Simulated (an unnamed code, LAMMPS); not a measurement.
# How settings change the result for aqueous Cs+ and Br-, 21.3 mol of salt per kg of water at 360 K (98 atoms)

One fixed geometry of aqueous Cs+ and Br-, 21.3 mol of salt per kg of water at 360 K (98 atoms) is solved on a ladder of settings. A setting counts as converged where the r.m.s. difference of forces stays under 1 % of the r.m.s. force.

Program: the unnamed code. Level of theory: Kohn-Sham DFT, PBE+D3(BJ), PAW (set soft_2), plane waves. Results are calculated unless marked as measured.

## Step 1: The structure

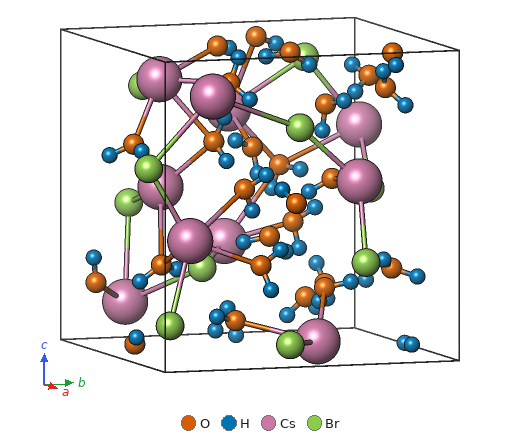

The starting structure, seen slightly off an axis (oxygen orange, hydrogen blue, caesium pink, bromine green). Bonds to atoms that aren't drawn are left out.

The cell holds 98 atoms: 26 O, 52 H, 10 Cs and 10 Br. Cell: a = 11.559 Å, b = 11.559 Å, c = 11.559 Å, α = 90.0°, β = 90.0°, γ = 90.0°. 26 H2O, 10 Cs+, 10 Br- placed at random, at 2.79 g/cm³; overlaps pushed apart, then 10 ps at 420 K with Joung-Cheatham ions (J. Phys. Chem. B 112, 9020 (2008)); SPC/E water (Berendsen, Grigera and Straatsma, J. Phys. Chem. 91, 6269 (1987)). Snapshot after 20 ps at 360 K and fixed volume.

Before any run, some limits are plain. The network of contacts between molecules at the start is that of the classical potential that made the cell, and needn't be the one that DFT or experiment would give. The concentration wasn't checked against solubility and may exceed it. The density was typed from a rule of thumb and may lie off the real one at this temperature. Only the Γ point is sampled in the main run, in a cell whose shortest periodic width is 12 Å. The levels lack spin–orbit coupling, which is large for the heavy elements here.

## Step 2: How the cell was made

A classical potential supplies the starting structure, since it reaches far longer times than DFT.

This step: classical MD, Joung-Cheatham ions (J. Phys. Chem. B 112, 9020 (2008)); SPC/E water (Berendsen, Grigera and Straatsma, J. Phys. Chem. 91, 6269 (1987)) (LAMMPS 22 Jul 2025 - Update 4).

File in.lmp:

```
# aqueous Cs+ and Br-, 21.3 mol of salt per kg of water
units real
atom_style full
boundary p p p
bond_style harmonic
angle_style harmonic
dihedral_style opls
improper_style harmonic
special_bonds lj 0 0 0.5 coul 0 0 0.75
read_data data.lmp
neigh_modify delay 0 every 1 check yes one 4000
comm_modify cutoff 12.0
timestep 0.5
thermo_style custom step time temp pe press density
thermo_modify norm yes
# push overlapping molecules apart
pair_style soft 2.6
pair_coeff * * 0.0
variable a equal ramp(1,60)
fix ad all adapt 1 pair soft a * * v_a
velocity all create 420 675471 mom yes dist gaussian
fix lim all nve/limit 0.03
fix lan all langevin 420 420 50 675472 zero yes
thermo 1000
run 3000 post no
unfix ad
pair_style lj/cut/coul/long 9.0
pair_modify mix arithmetic tail yes
pair_coeff 1 1 0.1553 3.1660   # O
pair_coeff 2 2 0.0000 1.0000   # H
pair_coeff 3 3 0.0899 3.6010   # Cs
pair_coeff 4 4 0.0270 4.9017   # Br
kspace_style pppm 1.0e-4
thermo 100
# [... 17 lines left out ...]
compute msd all msd com yes
thermo 5000
fix md all nvt temp 360 360 100
run 20000 post no
print "== T360: mean square displacement over the hold $(c_msd[4]:%.2f) A^2"
unfix md
uncompute msd
write_dump all custom T360.dump id type xs ys zs modify sort id
```

On the command line:

```
$ lmp -in in.lmp -log none -nocite
```

Numbers of over 12 decimals in the logs are rounded to 6 here.

Log:

```text
LAMMPS (22 Jul 2025 - Update 4)
Reading data file ...
  orthogonal box = (0 0 0) to (11.55863 11.55863 11.55863)
  98 atoms
  orthogonal box = (0 0 0) to (11.55863 11.55863 11.55863)
  52 bonds
  26 angles
   Step          Time           Temp          PotEng         Press         Density
         0   0              420            0.020438318    4062.2878      2.7920024
      1000   500            409.42181      0.67209565     14953.494      2.7920024
      2000   1000           456.71265      0.52135072     16647.679      2.7920024
      3000   1500           447.06068      0.44707922     1803.3507      2.7920024
PPPM initialization ...
  G vector (1/distance) = 0.31029189
  grid = 8 8 8
  estimated relative force accuracy = 4.7732328e-05
   Step          Time           Temp          PotEng         Press         Density
      3000   1500           447.06068      6.2718861      251840.69      2.7920024
      3100   1550           447.06068     -18.485685      5559.3783      2.7920024
      3152   1576           447.06068     -18.67847       5017.7929      2.7920024
Minimization stats:
  Stopping criterion = energy tolerance
  Energy initial, next-to-last, final =
      6.27188613131977  -18.6783558685553  -18.6784695968658
  Force two-norm initial, final = 2136.6006 7.345986
  Iterations, force evaluations = 152 283
   Step          Time           Temp          PotEng         Press         Density
         0   0              420           -18.67847       4786.1823      2.7920024
      1000   500            382.21898     -17.262686      12687.944      2.7920024
      2000   1000           368.30557     -17.315378      4098.8983      2.7920024
   Step          Time           Temp          PotEng         Press         Density
      2000   1000           503.17804     -17.851197     -76.502778      2.7920024
      2500   1500           444.70911     -17.987116      7517.6242      2.7920024
[... 4 lines left out ...]
   Step          Time           Temp          PotEng         Press         Density
[... 4 lines left out ...]
   Step          Time           Temp          PotEng         Press         Density
[... 2 lines left out ...]
     25000   24000          332.71475     -18.102541      4830.3656      2.7920024
     30000   29000          372.95169     -18.395484      1012.2857      2.7920024
     35000   34000          340.78108     -18.267757      1264.9069      2.7920024
     37000   36000          395.36754     -18.379864      5207.9003      2.7920024
== T360: mean square displacement over the hold 17.65 A^2
```

The input also reads data.lmp (atoms, bonds and types; not printed here).

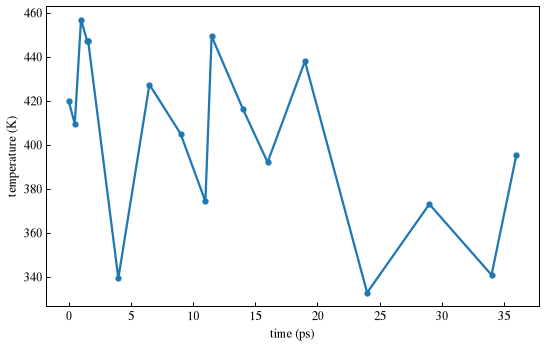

Temperature against time.

## Step 3: Plane-wave single point

The first run fixes the reference, at a cutoff of 420 eV.

File input.yaml:

```yaml
crystal:
  lattice:
    - [11.55863, 0.0, 0.0]
    - [0.0, 11.55863, 0.0]
    - [0.0, 0.0, 11.55863]
  atoms:
    - { symbol: O, position: [0.19072, 0.5968, 0.97416] }
    - { symbol: H, position: [0.12428, 0.55207, 0.00685] }
    - { symbol: H, position: [0.16272, 0.67372, 0.94618] }
    - { symbol: O, position: [0.33353, 0.71331, 0.14631] }
    - { symbol: H, position: [0.29643, 0.66471, 0.0851] }
    - { symbol: H, position: [0.31023, 0.79594, 0.13558] }
    - { symbol: O, position: [0.53106, 0.06353, 0.03914] }
    - { symbol: H, position: [0.60891, 0.04121, 0.06957] }
    - { symbol: H, position: [0.49284, 0.99425, 0.00414] }
    - { symbol: O, position: [0.29343, 0.68536, 0.38571] }
    - { symbol: H, position: [0.29315, 0.76029, 0.42896] }
    - { symbol: H, position: [0.30793, 0.70056, 0.30178] }
    - { symbol: O, position: [0.66847, 0.88788, 0.26742] }
    - { symbol: H, position: [0.7296, 0.83828, 0.3033] }
    - { symbol: H, position: [0.70348, 0.96268, 0.24163] }
    - { symbol: O, position: [0.46658, 0.73478, 0.78075] }
    - { symbol: H, position: [0.45714, 0.72709, 0.69509] }
    - { symbol: H, position: [0.54362, 0.77007, 0.79821] }
    - { symbol: O, position: [0.80866, 0.84101, 0.97783] }
    - { symbol: H, position: [0.8128, 0.90523, 0.03566] }
    - { symbol: H, position: [0.88803, 0.82406, 0.94784] }
    - { symbol: O, position: [0.34231, 0.92658, 0.85312] }
    - { symbol: H, position: [0.26616, 0.89638, 0.88094] }
    - { symbol: H, position: [0.38251, 0.86536, 0.80706] }
    - { symbol: O, position: [0.05313, 0.72515, 0.54194] }
    - { symbol: H, position: [0.12671, 0.76985, 0.53341] }
    - { symbol: H, position: [0.01884, 0.71087, 0.46381] }
    - { symbol: O, position: [0.63009, 0.88007, 0.84571] }
    - { symbol: H, position: [0.68651, 0.85273, 0.90532] }
    - { symbol: H, position: [0.66988, 0.93385, 0.79086] }
    - { symbol: O, position: [0.09764, 0.8634, 0.15814] }
    - { symbol: H, position: [0.06439, 0.84566, 0.08027] }
    - { symbol: H, position: [0.03558, 0.85713, 0.2181] }
    - { symbol: O, position: [0.59626, 0.36332, 0.87597] }
    - { symbol: H, position: [0.59729, 0.39286, 0.95728] }
    - { symbol: H, position: [0.6478, 0.41241, 0.82679] }
    - { symbol: O, position: [0.48384, 0.07658, 0.67784] }
    - { symbol: H, position: [0.44596, 0.00812, 0.64092] }
    - { symbol: H, position: [0.56924, 0.073, 0.66444] }
    - { symbol: O, position: [0.56602, 0.69588, 0.20155] }
    - { symbol: H, position: [0.49664, 0.70234, 0.15027] }
    - { symbol: H, position: [0.59545, 0.77504, 0.22034] }
    - { symbol: O, position: [0.80806, 0.39417, 0.3089] }
    - { symbol: H, position: [0.84336, 0.41572, 0.23292] }
    - { symbol: H, position: [0.79449, 0.46565, 0.35571] }
    - { symbol: O, position: [0.32502, 0.5362, 0.63468] }
    - { symbol: H, position: [0.36518, 0.46485, 0.66265] }
    - { symbol: H, position: [0.3426, 0.54818, 0.55082] }
    - { symbol: O, position: [0.61964, 0.37446, 0.11239] }
    - { symbol: H, position: [0.65647, 0.29856, 0.13152] }
    - { symbol: H, position: [0.53895, 0.37603, 0.14356] }
    - { symbol: O, position: [0.50397, 0.74334, 0.54476] }
    - { symbol: H, position: [0.46692, 0.6784, 0.50123] }
    - { symbol: H, position: [0.47324, 0.8188, 0.51567] }
    - { symbol: O, position: [0.54132, 0.51726, 0.37076] }
    - { symbol: H, position: [0.49778, 0.44531, 0.35043] }
    - { symbol: H, position: [0.51899, 0.58079, 0.31645] }
    - { symbol: O, position: [0.47669, 0.35131, 0.67544] }
    - { symbol: H, position: [0.49993, 0.37826, 0.7543] }
    - { symbol: H, position: [0.53818, 0.37256, 0.61842] }
    - { symbol: O, position: [0.52943, 0.5921, 0.95978] }
    - { symbol: H, position: [0.51058, 0.66359, 0.91486] }
    - { symbol: H, position: [0.47069, 0.53094, 0.94263] }
    - { symbol: O, position: [0.54266, 0.14958, 0.29227] }
    - { symbol: H, position: [0.52334, 0.0838, 0.2395] }
    - { symbol: H, position: [0.49528, 0.21869, 0.27075] }
    - { symbol: O, position: [0.34576, 0.40988, 0.96701] }
    - { symbol: H, position: [0.28552, 0.47029, 0.95263] }
    - { symbol: H, position: [0.35658, 0.39967, 0.05223] }
    - { symbol: O, position: [0.97858, 0.4535, 0.52507] }
    - { symbol: H, position: [0.01645, 0.38226, 0.49384] }
    - { symbol: H, position: [0.90342, 0.43225, 0.56229] }
    - { symbol: O, position: [0.64698, 0.39505, 0.53821] }
    - { symbol: H, position: [0.68784, 0.45452, 0.58594] }
    - { symbol: H, position: [0.61845, 0.4314, 0.46507] }
    - { symbol: O, position: [0.28084, 0.02059, 0.21276] }
    - { symbol: H, position: [0.23448, 0.95439, 0.1819] }
    - { symbol: H, position: [0.30052, 0.00583, 0.2957] }
    [... 14 atom lines left out ...]
    - { symbol: Br, position: [0.1389, 0.22894, 0.82467] }
    - { symbol: Br, position: [0.90871, 0.7151, 0.31752] }
    - { symbol: Br, position: [0.35466, 0.35514, 0.2557] }
    - { symbol: Br, position: [0.06244, 0.80725, 0.8874] }
    - { symbol: Br, position: [0.78894, 0.53368, 0.74624] }
    - { symbol: Br, position: [0.97664, 0.43398, 0.06994] }
kpoints:
  mp_grid: { grid: [1, 1, 1] }
hamiltonian:
  xc: pbe
  dispersion: d3bj
scf:
  occupations: { method: gaussian, width: 0.05 }
output:
  forces: true
  stress: true
  populations: true
  dos:
    method: { smearing: { sigma: 0.1 } }
    de: 0.1
    projected: { site_lists: { Br: [Br], Cs: [Cs], H: [H], O: [O] } }
  eigenvalues: true
  write_density: true
  write_potential: true
  volumetric_format: npy
```

On the command line:

```
$ dft run input.yaml --threads 4 --pin off --max-ram 8192MiB --backend cpu --events-out ev --progress --plain --runs-dir out
```

Log:

```text
Engine: dft, aarch64-unknown-linux-gnu
Pseudopotentials: kind: paw
Pseudopotential: O, paw, valence charge 6, recommended cutoff 420 eV (normal), O.paw
Pseudopotential: H, paw, valence charge 1, recommended cutoff 420 eV (normal), H.paw
Pseudopotential: Cs, paw, valence charge 9, recommended cutoff 420 eV (normal), Cs.paw
Pseudopotential: Br, paw, valence charge 7, recommended cutoff 420 eV (normal), Br.paw
[... 5 lines on functional and potentials left out ...]
Crystal: 98 atoms, lattice volume = 1544.255 Å³
Basis set: ecut = 420 eV, 30215 PW (Γ), exchange–correlation on 160×160×160 points (8 copies of the dense FFT grid, shifted against one another)
Bands: 282, of which v1, the nominal top of the filled ones, is band 184 counted from 1 (183 counted from 0)
Symmetry: 1 space group operations
Space group: P1 (ITA 1), of the structure as read, at distance tolerance 1.2e-4 Å
k-points: 1
[... 9 lines on functional and potentials left out ...]
Initial density: superposition of atomic densities (neutral atoms: chi_scale 0, normalization atom), corrected by the library's trained network
Initial wavefunctions: pseudopotential atomic-orbital guess
Functional: x = pbe(κ = 0.804, μ = 0.219515), c = pbe(β = 0.066725)
SCF iter   1: F=—  HF=-100167.661756 eV  |F-HF|=—  |Δ(HF+E_count)|=         —  Δρ=2.13e-3  dr2=1.09e-1  ethr=1.77e-3  ⟨swp⟩=6.0  Hψ=1318  notcnv=0  defer=83
preconditioner: auto → Resta (q_TF=auto, 2.148 Å⁻¹)  ε∞=2.7  [insulator: Δε(μ)=3.920 eV  Ē_g=12.306 eV  σ=0.050 eV  W_gap=1.00  n_scr=250 (ndim 8)  ℏωp=16.3 eV  f_vac=0.139  D(μ)=0.00/eV (n_scr^D=0)  ε∞_Penn≈2.7]
SCF iter   2: F=—  HF=-100167.622977 eV  |F-HF|=—  |Δ(HF+E_count)|=   3.88e-2  Δρ=1.04e-3  dr2=2.32e-2  ethr=2.96e-5  ⟨swp⟩=2.0  Hψ=479  notcnv=0  defer=83
SCF iter   3: F=—  HF=-100167.609876 eV  |F-HF|=—  |Δ(HF+E_count)|=   1.31e-2  Δρ=4.58e-4  dr2=6.07e-3  ethr=6.30e-6  ⟨swp⟩=2.0  Hψ=341  notcnv=0  defer=83
SCF iter   4: F=—  HF=-100167.608505 eV  |F-HF|=—  |Δ(HF+E_count)|=   1.37e-3  Δρ=1.45e-4  dr2=4.74e-4  ethr=1.65e-6  ⟨swp⟩=2.0  Hψ=341  notcnv=0  defer=83
SCF iter   5: F=—  HF=-100167.608547 eV  |F-HF|=—  |Δ(HF+E_count)|=   4.17e-5  Δρ=6.55e-5  dr2=5.90e-5  ethr=1.29e-7  ⟨swp⟩=2.0  Hψ=345  notcnv=0  defer=83
SCF iter   6: F=—  HF=-100167.608623 eV  |F-HF|=—  |Δ(HF+E_count)|=   7.62e-5  Δρ=3.28e-5  dr2=1.32e-5  ethr=1.60e-8  ⟨swp⟩=3.0  Hψ=461  notcnv=0  defer=91
SCF iter   7: F=—  HF=-100167.608623 eV  |F-HF|=—  |Δ(HF+E_count)|=   3.16e-7  Δρ=5.84e-6  dr2=6.06e-7  ethr=3.59e-9  ⟨swp⟩=2.0  Hψ=371  notcnv=0  defer=91
SCF iter   8: F=—  HF=-100167.608624 eV  |F-HF|=—  |Δ(HF+E_count)|=   8.02e-7  Δρ=2.77e-6  dr2=1.05e-7  ethr=2.72e-11  ⟨swp⟩=24.0  Hψ=3005  notcnv=0
SCF iter   9: F=-100167.608624 eV  HF=-100167.608624 eV  |F-HF|=9.65e-9  |Δ(HF+E_count)|=   4.64e-8  Δρ=1.46e-6  dr2=2.61e-8  ethr=2.72e-11  ⟨swp⟩=10.0  Hψ=1628  notcnv=0
SCF 1 converged in 9 iterations: F = -100167.608624 eV  dr2 = 2.61e-8
  greatest PAW one-centre occupation: 0.926 electrons in one spin orbital (limit 2), on the Cs atom at site 86 (counted from 0), in its partial waves of l = 0
SCF converged after 9 iterations
Free energy (F): -100167.608624 eV
Harris-Foulkes:  -100167.608624 eV  (|F-HF|=9.65e-9)
Internal energy: -100167.608624 eV  (E = F + TS)
E sigma→0 (E₀):  -100167.608624 eV
Fermi energy:    2.693331 eV
--- Per-component energies (eV) ---
  E_band       = -2394.818848
  E_kinetic    = 8043.610341
  E_local      = -21342.395613  (includes V_loc(G=0)·N_el)
  E_nonlocal   = 2344.457290
  E_hartree    = 7602.670451
  E_xc         = -6770.612890
  E_vxc        = -5345.361207  (∫ρ·V_xc dr)
  E_paw        = -77283.727628  (= ΣΔE_a)
  E_vpaw       = -1300.472416  (= ΣTr[D̂ρ^β])
  E_aug_tail   = 0.004083  (compensation charges beyond the density's cutoff)
  E_ewald      = -12754.411357
  E_disp       = -7.203302  (pairwise vdW)
  E_smearing   = -0.000000  (= −TS)
  E_closure    = 0.000000  (closes the sum)
  Σ components = -100167.608624   (vs F -100167.608624, Δ=0.00e0)
--- Forces (eV/Å), atoms counted from 1 ---
  atom   1  O      0.42323319    -0.55351880     0.47369176
  atom   2  H      0.12849618     0.56206473    -0.18253934
  atom   3  H     -0.24394341    -0.49368222     0.20790978
  atom   4  O     -0.22668919     0.67248927    -0.25676116
  atom   5  H     -0.08924571     0.66505504     0.28152719
  atom   6  H      0.07063055    -1.39159452    -0.15426238
  atom   7  O      0.42807906    -1.10220488     0.53482617
  atom   8  H     -0.81352451     0.01539760    -0.64148414
  atom   9  H      0.87133428     0.55620708     0.50147433
  atom  10  O      0.10511977     0.03524835     0.13296465
  atom  11  H      0.09763321    -0.37998837    -0.83678203
  atom  12  H      0.06183835     0.20014606     0.63323625
  atom  13  O      0.36671037     0.17503330     0.64918472
  atom  14  H     -0.11065775     0.85256069    -0.63454879
[...]
atom  97  Br    -0.44100188    -0.63904276     0.12571265
  atom  98  Br     0.17430729    -0.18005319    -0.19583884
  max |Σ_I F_I| component: 4.10e-5 eV/Å
--- Stress (GPa, compression-positive) ---
        0.924165      -0.474432       0.307840
       -0.474432       0.360280      -0.159342
        0.307840      -0.159342       0.485314
  P = ⅓ Tr σ = 0.5899 GPa (5.899 kbar)
--- Band table (eV) ---
  k-point 0: bands = ["-19.0732", "-19.0478", "-18.9031", "-18.8720", [... 266 levels ...], "10.3810", "10.4262", "10.4851", "10.5351", "10.5808", "10.6675", "10.6964", "10.7214", "10.7747", "10.7973", "10.8451", "10.8740"]
--- Löwdin populations: 98 sites ---
  site symbol       q [e]
     0      O      6.6938
     1      H      0.6489
     2      H      0.6642
[...]
97     Br      7.6025
  spilling = 0.008105 (of n_electrons = 368.000000)
```

Run time: 23 s. Hardware: 4 threads of Arm Neoverse V1, shared host; peak memory 1.6 GiB.

The column dr2 measures how far the density is from self-consistency, as an energy; F and HF (Harris–Foulkes) agree once it is small.

The run gave:

```yaml
free_energy: -100167.6086 eV
free_energy_per_atom: -1022.1185 eV/atom
scf_cycles: 9
pressure: 0.5899 GPa
r_m_s_force_component: 0.5001 eV/Å
longest_force: 1.505 eV/Å
fermi_energy: 2.693 eV
spacing_of_highest_filled_and_lowest_empty_level: 3.99 eV
spilling_of_the_projection: 0.008105
```

The r.m.s. force component of 0.50 eV/Å and the pressure of 0.59 GPa set the scale for the differences below.

(Continued in part 2 of 5.)

[Logs are printed without paths, hosts, clocks, repeated set-up lines and the standing remarks that a program may print on its own settings, such as how far it seeks lower states.]

[Hosts, paths, dates, database ids (printed as entryN), source tags and the programs' standing remarks are cut or masked in the printed files.]
